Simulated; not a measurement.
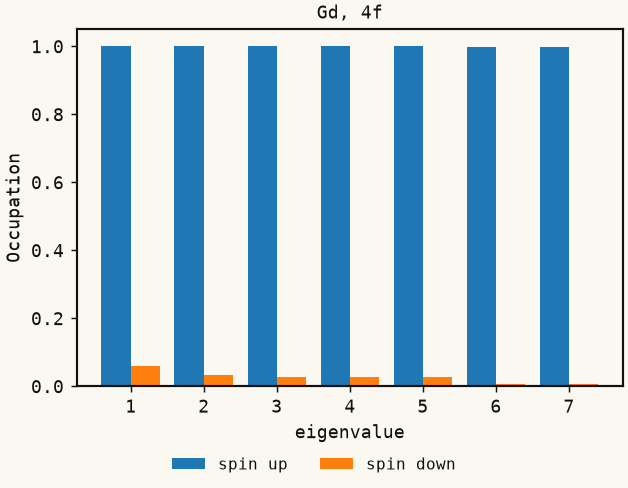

Eigenvalues of the local occupation matrix of the f shell (Löwdin-orthogonalised atomic projectors).

This input was run:

```
crystal:
  lattice:
    - [4.5045993, 0.0, 0.0]
    - [0.0, 4.5045993, 0.0]
    - [0.0, 0.0, 10.67305421]
  atoms:
    - { symbol: Cu, position: [0.5, 0.5, 0.634891] }
    - { symbol: Cu, position: [0.0, 0.0, 0.365264] }
    - { symbol: Cu, position: [0.5, 0.0, 0.001499] }
    - { symbol: Cu, position: [0.0, 0.5, 0.001499] }
    - { symbol: Gd, position: [0.5, 0.5, 0.236746], spin: 7.0 }
    - { symbol: La, position: [0.0, 0.0, 0.761317] }
    - { symbol: Sn, position: [0.5, 0.5, 0.874374] }
    - { symbol: Sn, position: [0.0, 0.0, 0.128076] }
    - { symbol: Sn, position: [0.5, 0.0, 0.498152] }
    - { symbol: Sn, position: [0.0, 0.5, 0.498152] }
basis:
  ecutwfc: 420
kpoints:
  mp_grid: { grid: [4, 4, 2] }
hamiltonian:
  xc: pbesol
scf:
  occupations: { method: gaussian, width: 0.1 }
  lower_state_search: "off"
output:
  forces: true
  stress: true
  eigenvalues: true
  populations: true
  hubbard: { sites: [{ species: Gd, l: f }] }
magnetization:
  spin_polarized: true
```

Launched with:
```bash
dft run input.yaml --threads 8 --pin off --max-ram 14336MiB --backend cpu --events-out ev --progress --plain --runs-dir out
```

What configuration do these occupations show?

Answer. Counting eigenvalues over 0.6 as filled, Gd has 7 filled f states (f⁷), 7 up and 0 down; the eigenvalues sum to 7.2. The small eigenvalues come from mixing with neighbours' orbitals.

The run may have settled in a state above the lowest, so this need not be the ground state. The k mesh is coarse for this system. Spin-orbit coupling is left out, which matters for Gd. Open shells can settle in several states, and this one need not be the lowest.

Timing: the PBEsol single point behind this (10 atoms in its input) took 18 s of wall time on 8 threads of Arm Neoverse V1, with a peak memory of 1.4 GiB. The host was shared, and the program was a development build.
